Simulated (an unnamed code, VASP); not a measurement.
# Cross-check of VZn2N3 between VASP and the unnamed code, part 2 of 3

Wanted: the spread between two codes on one cell, functional and k mesh.

VASP 6.6.1 and the unnamed code.

So far. Step 2 (unnamed code: single point, LDA): The run ends at a pressure of -8.40 GPa, with forces up to 0.13 eV/Å.

## (3) VASP: single point, LDA

Level of this step: LDA, spin-polarised from a ferromagnetic start; plane waves and PAW (Zn, V, N) (VASP).

The same cell, functional (in two slightly different forms), mesh and smearing now go to VASP, with its own data sets and cutoff.

Lines of VASP's logs that name or quote its potential files are left out.

INCAR reads:

```
SYSTEM = VZn2N3
PREC = Normal
ENCUT = 480
EDIFF = 1E-06
NELM = 150
ISMEAR = 0
SIGMA = 0.05
LREAL = .FALSE.
ALGO = Normal
GGA = CA
NBANDS = 62
ISPIN = 2
MAGMOM = 0 0 0 0 2 2 0 0 0 0 0 0
LMAXMIX = 4
LORBIT = 11
LWAVE = .FALSE.
LCHARG = .FALSE.
KPAR = 2
AMIX = 0.2
BMIX = 1E-04
AMIX_MAG = 0.8
BMIX_MAG = 1E-04
NEDOS = 1200
LASPH = .TRUE.
```

POSCAR reads:

```
VZn2N3
1.0
    4.7488431601     -2.7810502962      0.0000000000
    4.7488431601      2.7810502962      0.0000000000
    0.0000000000      0.0000000000      5.2397680700
Zn V N
4 2 6
Direct
    0.5029536200      0.8303699400      0.5269185700
    0.1696300600      0.4970463800      0.5269185700
    0.4970463800      0.1696300600      0.0269185700
    0.8303699400      0.5029536200      0.0269185700
    0.1622946700      0.8377053300      0.0382914800
    0.8377053300      0.1622946700      0.5382914800
    0.1464801500      0.8535198500      0.6814383100
    0.8535198500      0.1464801500      0.1814383100
    0.4720064600      0.8332727800      0.1410275400
    0.1667272200      0.5279935400      0.1410275400
    0.5279935400      0.1667272200      0.6410275400
    0.8332727800      0.4720064600      0.6410275400
```

KPOINTS reads:

```
Automatic mesh
0
Gamma
4 4 3
0 0 0
```

Potentials, in the order of the species: Zn, V and N (LDA family, release 64).

Command:

```bash
$ mpirun -np 2 vasp_std
```

Numbers of over 12 decimals in the logs are rounded to 6 here.

The program printed:

```text
[banner, memory and clock lines left out]
running    2 mpi-ranks, on    1 nodes
 distrk:  each k-point on    1 cores,    2 groups
 distr:  one band on    1 cores,    1 groups

 POSCAR found type information on POSCAR ZnV N
 POSCAR found :  3 types and      12 ions
 LDA part: xc-table for (Slater(with rela. corr.)+CA(PZ))
 , standard interpolation
 POSCAR, INCAR and KPOINTS ok, starting setup
 FFT: planning ... GRIDC
 FFT: planning ... GRID_SOFT
 FFT: planning ... GRID
 WAVECAR not read
 entering main loop
       N       E                     dE             d eps       ncg     rms          rms(c)
DAV:   1     0.874982817828E+03    0.87498E+03   -0.35263E+04  3472   0.185E+03
DAV:   2     0.980279886982E+02   -0.77695E+03   -0.70514E+03  3472   0.449E+02
DAV:   3    -0.881072753817E+02   -0.18614E+03   -0.17170E+03  3832   0.200E+02
DAV:   4    -0.109240129574E+03   -0.21133E+02   -0.20691E+02  4936   0.713E+01
DAV:   5    -0.109973217331E+03   -0.73309E+00   -0.72928E+00  4896   0.149E+01    0.582E+01
DAV:   6    -0.895719129073E+02    0.20401E+02   -0.31160E+01  6376   0.684E+01    0.181E+01
DAV:   7    -0.882915929204E+02    0.12803E+01   -0.11459E+01  6818   0.549E+01    0.217E+01
DAV:   8    -0.878128046561E+02    0.47879E+00   -0.64325E+00  5656   0.172E+01    0.116E+01
DAV:   9    -0.882646859716E+02   -0.45188E+00   -0.37660E+00  5574   0.233E+01    0.102E+01
DAV:  10    -0.875334954596E+02    0.73119E+00   -0.92526E-01  5144   0.121E+01    0.241E+00
DAV:  11    -0.874718494359E+02    0.61646E-01   -0.18458E-01  5696   0.451E+00    0.825E-01
DAV:  12    -0.874685603778E+02    0.32891E-02   -0.54410E-02  4688   0.135E+00    0.326E-01
DAV:  13    -0.874684701859E+02    0.90192E-04   -0.44066E-03  5194   0.401E-01    0.154E-01
DAV:  14    -0.874683327062E+02    0.13748E-03   -0.90266E-04  5320   0.416E-01    0.781E-02
DAV:  15    -0.874683135111E+02    0.19195E-04   -0.23096E-04  4128   0.153E-01    0.414E-02
DAV:  16    -0.874683206224E+02   -0.71113E-05   -0.55375E-05  5448   0.539E-02    0.286E-02
DAV:  17    -0.874683166605E+02    0.39619E-05   -0.26746E-05  5176   0.318E-02    0.211E-02
DAV:  18    -0.874683152155E+02    0.14450E-05   -0.14337E-05  3832   0.461E-02    0.414E-03
DAV:  19    -0.874683152195E+02   -0.40309E-08   -0.87419E-07  2228   0.660E-03
   1 F= -.87468315E+02 E0= -.87468315E+02  d E =-.115270E-11  mag=    -0.0001
```

Parts of OUTCAR (step 3):

```text
ion  position               nearest neighbor table
   1  0.503  0.830  0.527-  12 2.01  11 2.01   9 2.03   7 2.07
   2  0.170  0.497  0.527-  11 2.01  12 2.01  10 2.03   7 2.07
   3  0.497  0.170  0.027-  10 2.01   9 2.01  11 2.03   8 2.07
   4  0.830  0.503  0.027-   9 2.01  10 2.01  12 2.03   8 2.07
   5  0.162  0.838  0.038-   9 1.78  10 1.78   7 1.87   8 1.87
   6  0.838  0.162  0.538-  11 1.78  12 1.78   8 1.87   7 1.87
   7  0.146  0.854  0.681-   5 1.87   6 1.87   1 2.07   2 2.07
   8  0.854  0.146  0.181-   6 1.87   5 1.87   3 2.07   4 2.07
   9  0.472  0.833  0.141-   5 1.78   4 2.01   3 2.01   1 2.03
  10  0.167  0.528  0.141-   5 1.78   3 2.01   4 2.01   2 2.03
  11  0.528  0.167  0.641-   6 1.78   2 2.01   1 2.01   3 2.03
  12  0.833  0.472  0.641-   6 1.78   1 2.01   2 2.01   4 2.03

  LATTYP: Found a base centered orthorhombic cell.
 ALAT       =     5.5621005924
 B/A-ratio  =     1.7075718359
 C/A-ratio  =     0.9420484191

 Subroutine GETGRP returns: Found  4 space group operations
 (whereof  2 operations were pure point group operations)

The static configuration has the point symmetry C_1h.
 The point group associated with its full space group is C_2v.

 Found     14 irreducible k-points:

   k-points           NKPTS =     14   k-points in BZ     NKDIM =     14   number of bands    NBANDS=     62

   dimension x,y,z NGX =    30 NGY =   30 NGZ =   28
   dimension x,y,z NGXF=    60 NGYF=   60 NGZF=   56

   ENCUT  =  480.0 eV  35.28 Ry    5.94 a.u.   9.83  9.83  9.36*2*pi/ulx,y,z

   NELECT =      88.0000    total number of electrons

 k-points in reciprocal lattice and weights: Automatic mesh
   0.00000000  0.00000000  0.00000000       0.021
   0.25000000 -0.00000000  0.00000000       0.083
   0.50000000 -0.00000000  0.00000000       0.042
   0.25000000  0.25000000  0.00000000       0.042
   0.50000000  0.25000000  0.00000000       0.083
  -0.25000000  0.25000000  0.00000000       0.042
   0.50000000  0.50000000  0.00000000       0.021
   0.00000000  0.00000000  0.33333333       0.042
   0.25000000 -0.00000000  0.33333333       0.167
[...]
-0.25000000  0.25000000  0.33333333       0.083
   0.50000000  0.50000000  0.33333333       0.042

 average (electrostatic) potential at core
       1 -36.2163       2 -36.2163       3 -36.2163       4 -36.2163       5 -43.5434
       6 -43.5434       7 -64.7536       8 -64.7536       9 -64.5659      10 -64.5659
      11 -64.5659      12 -64.5659

 E-fermi :   2.7701

 spin component 1
 k-point     1 :       0.0000    0.0000    0.0000
  band No.  band energies     occupation
    ...
     40       1.0255      1.00000
     41       1.0802      1.00000
     42       1.5396      1.00000
     43       1.5426      1.00000
     44       1.6833      1.00000
     45       4.1571      0.00000
     46       4.4797      0.00000
     47       4.6764      0.00000
     48       5.1319      0.00000
     49       5.5728      0.00000
    ...

 k-point     2 :       0.2500   -0.0000    0.0000
  band No.  band energies     occupation
    ...
     40       0.8653      1.00000
     41       1.2593      1.00000
     42       1.3582      1.00000
     43       1.7010      1.00000
     44       2.0519      1.00000
     45       4.2223      0.00000
     46       4.4388      0.00000
     47       4.5471      0.00000
     48       5.4786      0.00000
     49       5.7509      0.00000
    ...

 k-point     3 :       0.5000   -0.0000    0.0000
  band No.  band energies     occupation
    ...
     40       1.0691      1.00000
     41       1.4040      1.00000
     42       1.4433      1.00000
     43       1.8635      1.00000
     44       2.2722      1.00000
     45       4.1002      0.00000
     46       4.3925      0.00000
     47       4.4829      0.00000
     48       5.5354      0.00000
     49       5.6448      0.00000
    ...

 k-point     4 :       0.2500    0.2500    0.0000
  band No.  band energies     occupation
    ...
     40       1.0187      1.00000
     41       1.3543      1.00000
     42       1.4370      1.00000
     43       1.7574      1.00000
     44       1.9778      1.00000
     45       4.0152      0.00000
     46       4.3917      0.00000
     47       4.9860      0.00000
     48       5.4870      0.00000
     49       5.5547      0.00000
    ...

 k-point     5 :       0.5000    0.2500    0.0000
  band No.  band energies     occupation
    ...
     40       1.1494      1.00000
     41       1.4247      1.00000
     42       1.5612      1.00000
     43       1.6654      1.00000
     44       2.3757      1.00000
     45       4.0694      0.00000
     46       4.3657      0.00000
     47       4.7302      0.00000
     48       5.5462      0.00000
     49       5.6136      0.00000
    ...

 k-point     6 :      -0.2500    0.2500    0.0000
  band No.  band energies     occupation
    ...
     40       1.3066      1.00000
     41       1.3500      1.00000
     42       1.5282      1.00000
     43       1.5299      1.00000
     44       2.5424      1.00000
     45       4.2254      0.00000
     46       4.2983      0.00000
     47       4.3990      0.00000
     48       5.6606      0.00000
     49       5.7429      0.00000
    ...

  Total       -5.6766093     -6.1762882     -6.0086944      0.0000000      0.0000000      0.0000000
  in kB      -65.7144465    -71.4989071    -69.5587825      0.0000000      0.0000000      0.0000000
  external PRESSURE =     -68.9240454 kB  Pullay stress =       0.0000000 kB

  energy-cutoff  :      480.00
  volume of cell :      138.40
      direct lattice vectors                 reciprocal lattice vectors
     4.748843160 -2.781050296  0.000000000     0.105288800 -0.179788190  0.000000000
     4.748843160  2.781050296  0.000000000     0.105288800  0.179788190  0.000000000
     0.000000000  0.000000000  5.239768070     0.000000000  0.000000000  0.190848142

 POSITION                                       TOTAL-FORCE (eV/Angst)
 -----------------------------------------------------------------------------------
      6.33174      0.91056      2.76093        -0.002521      0.013236     -0.006978
      3.16594      0.91056      2.76093         0.002521      0.013236     -0.006978
      3.16594     -0.91056      0.14105         0.002521     -0.013236     -0.006978
      6.33174     -0.91056      0.14105        -0.002521     -0.013236     -0.006978
      4.74884      1.87835      0.20064         0.000000      0.180781     -0.083211
      4.74884     -1.87835      2.82052         0.000000     -0.180781     -0.083211
      4.74884      1.96631      3.57058         0.000000     -0.036792      0.017164
      4.74884     -1.96631      0.95069         0.000000      0.036792      0.017164
      6.19857      1.00470      0.73895         0.122845     -0.089654      0.040002
      3.29912      1.00470      0.73895        -0.122845     -0.089654      0.040002
      3.29912     -1.00470      3.35884        -0.122845      0.089654      0.040002
      6.19857     -1.00470      3.35884         0.122845      0.089654      0.040002
 -----------------------------------------------------------------------------------
    total drift:                                0.000012     -0.000000     -0.002522

  FREE ENERGIE OF THE ION-ELECTRON SYSTEM (eV)
  ---------------------------------------------------
  free  energy   TOTEN  =       -87.4683152195 eV

  energy  without entropy=      -87.4683152195  energy(sigma->0) =      -87.46831522

 total charge
# of ion       s       p       d       tot
------------------------------------------
    1        0.516   0.534   9.842  10.891
    2        0.516   0.534   9.842  10.891
    3        0.516   0.534   9.842  10.891
    4        0.516   0.534   9.842  10.891
    5        0.707   1.065   3.968   5.739
    6        0.707   1.065   3.968   5.739
    7        1.244   2.438   0.000   3.681
    8        1.244   2.438   0.000   3.681
    9        1.240   2.426   0.000   3.666
   10        1.240   2.426   0.000   3.666
   11        1.240   2.426   0.000   3.666
   12        1.240   2.426   0.000   3.666
--------------------------------------------------
tot         10.925  18.844  47.302  77.071

 magnetization (x)
# of ion       s       p       d       tot
------------------------------------------
    1       -0.000  -0.000  -0.000  -0.000
    2       -0.000  -0.000  -0.000  -0.000
    3       -0.000  -0.000  -0.000  -0.000
    4       -0.000  -0.000  -0.000  -0.000
    5       -0.000  -0.000   0.000   0.000
    6       -0.000  -0.000   0.000   0.000
    7       -0.000   0.000   0.000   0.000
    8       -0.000   0.000   0.000   0.000
    9       -0.000   0.000   0.000   0.000
   10       -0.000   0.000   0.000   0.000
   11       -0.000   0.000   0.000   0.000
   12       -0.000   0.000   0.000   0.000
--------------------------------------------------
tot         -0.000  -0.000   0.000   0.000

[... 6 further parts left out ...]
```

The run ends at a pressure of -6.89 GPa, with forces up to 0.20 eV/Å.

## (4) Side by side

Known differences besides the PAW data sets themselves: the two LDA forms differ slightly; the data sets hold 104 valence electrons in the unnamed code (default PAW (the set named soft_2) files) and 88 in VASP; the cutoff is 420 eV in the unnamed code and 480 eV in VASP (PREC = Normal); the unnamed code makes its cores anew for this functional, VASP keeps those of its LDA data sets. Total energies have different zeros and are not compared.

Both answers:

```csv
quantity,unnamed code,VASP,difference
pressure (GPa),-8.40,-6.89,-1.51
gap on the k mesh (eV),1.203,1.153,+0.050
```

Forces on 10 of the 12 atoms, picked by the larger force of the two programs (eV/Å; atoms numbered as in POSCAR):

```csv
atom,"unnamed code x, y, z","VASP x, y, z"
Zn1,"0.008, 0.004, -0.009","-0.003, 0.013, -0.007"
Zn2,"-0.008, 0.004, -0.009","0.003, 0.013, -0.007"
V5,"0.000, -0.031, 0.029","0.000, 0.181, -0.083"
V6,"0.000, 0.031, 0.029","0.000, -0.181, -0.083"
N7,"0.000, 0.092, 0.089","0.000, -0.037, 0.017"
N8,"0.000, -0.092, 0.089","0.000, 0.037, 0.017"
N9,"-0.110, 0.059, -0.050","0.123, -0.090, 0.040"
N10,"0.110, 0.059, -0.050","-0.123, -0.090, 0.040"
N11,"0.110, -0.059, -0.050","-0.123, 0.090, 0.040"
N12,"-0.110, -0.059, -0.050","0.123, 0.090, 0.040"
```

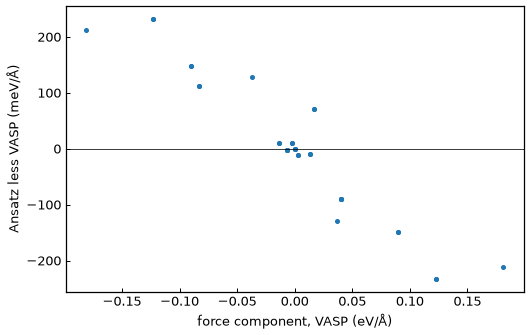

Difference of the force components against their size.

The forces differ by 117 meV/Å r.m.s., which is 164.9 % of the r.m.s. force of 0.07 eV/Å (both taken over all components). The unnamed code's pressure holds a Pulay correction of 0.63 GPa; VASP's holds none.

## (5) Further runs

The difference is large enough to ask for its cause, so further runs change the set-up of one program at a time, as the table lists.

```csv
run,r.m.s. force difference (meV/Å)
as above,117
"cores kept as stored, as VASP does, whose cores stay as stored",109
The unnamed code's larger PAW set (cutoff 930 eV),106
norm-conserving potentials (cutoff 1143 eV),104
```

Wall times of the further runs, in the table's order: the unnamed code 12 s, the unnamed code 42 s and the unnamed code 60 s, on 4 threads of Arm Neoverse V1, shared host.

## (6) the unnamed code: single point, LDA, DFT+U

With cell and atoms fixed, the geometry can't cause a difference; cores, projectors, grids and the points listed under the comparison can.

input.yaml reads:

```yaml
crystal:
  lattice:
    - [4.7488431601, -2.7810502962, 0.0]
    - [4.7488431601, 2.7810502962, 0.0]
    - [0.0, 0.0, 5.23976807]
  atoms:
    - { symbol: Zn, position: [0.50295362, 0.83036994, 0.52691857] }
    - { symbol: Zn, position: [0.16963006, 0.49704638, 0.52691857] }
    - { symbol: Zn, position: [0.49704638, 0.16963006, 0.02691857] }
    - { symbol: Zn, position: [0.83036994, 0.50295362, 0.02691857] }
    - { symbol: V, position: [0.16229467, 0.83770533, 0.03829148], spin: 2.0 }
    - { symbol: V, position: [0.83770533, 0.16229467, 0.53829148], spin: -2.0 }
    - { symbol: "N", position: [0.14648015, 0.85351985, 0.68143831] }
    - { symbol: "N", position: [0.85351985, 0.14648015, 0.18143831] }
    - { symbol: "N", position: [0.47200646, 0.83327278, 0.14102754] }
    - { symbol: "N", position: [0.16672722, 0.52799354, 0.14102754] }
    - { symbol: "N", position: [0.52799354, 0.16672722, 0.64102754] }
    - { symbol: "N", position: [0.83327278, 0.47200646, 0.64102754] }
hamiltonian:
  xc: lda
  pseudopotentials: { kind: paw }
  hubbard: { sites: [{ species: V, l: d, u_eff: 3.0 }] }
magnetization:
  spin_polarized: true
kpoints:
  mp_grid: { grid: [4, 4, 3] }
scf:
  occupations: { method: gaussian, width: 0.05 }
  n_extra_bands: 11
output:
  forces: true
  stress: true
  eigenvalues: true
  write_density: true
  write_potential: true
  elf: true
  volumetric_format: npy
```

Command:

```bash
$ dft run input.yaml --threads 4 --pin off --max-ram 9216MiB --backend cpu --events-out ev --progress --plain --runs-dir out
```

The program printed:

```text
Zn: projections on atomic orbitals take those of the free atom [Ar] 3d10 4s2, of charge +0.00 (hamiltonian.pseudopotentials.projection_atoms); the dataset's partial waves leave at most 6.8e-7 of an orbital's norm unspanned inside its sphere
[...]
k-point 1 ↑: bands = [... 48 lower, 7.8376, 8.2217, 8.4946, 8.5145, 10.9002, 11.0708, 11.1137, 11.2269, ... 7 higher]
  k-point 2 ↑: bands = [... 48 lower, 7.6234, 7.7014, 8.0700, 8.4064, 10.7365, 10.9581, 11.0848, 11.8831, ... 7 higher]
  k-point 16 ↓: bands = [... 48 lower, 7.8963, 7.9629, 8.5493, 8.5603, 10.8515, 10.8741, 11.3615, 11.7177, ... 7 higher]
Occupation matrices written to <dir>
[key lines of the parts left out:]
SCF converged after 19 iterations
Magnetization: 0.0000 μB (52.0000 up, 52.0000 down)
Free energy (F): -20948.289366 eV
Fermi energy:    9.568038 eV
P = ⅓ Tr σ = -7.7735 GPa (-77.735 kbar)
```

Elapsed: 70 s, on 4 threads of Arm Neoverse V1, shared host; peak memory 0.77 GiB.

The run ends at a pressure of -7.77 GPa, with forces up to 0.11 eV/Å.

(Continued in part 3 of 3.)

[Lines on the potential files, build, host, timing and source positions are cut from VASP's logs without a mark.]

[Logs are printed without paths, hosts, clocks, repeated set-up lines and the standing remarks that a program may print on its own settings, such as how far it seeks lower states.]

[Hosts, paths, dates, database ids (printed as entryN), source tags and the programs' standing remarks are cut or masked in the printed files.]
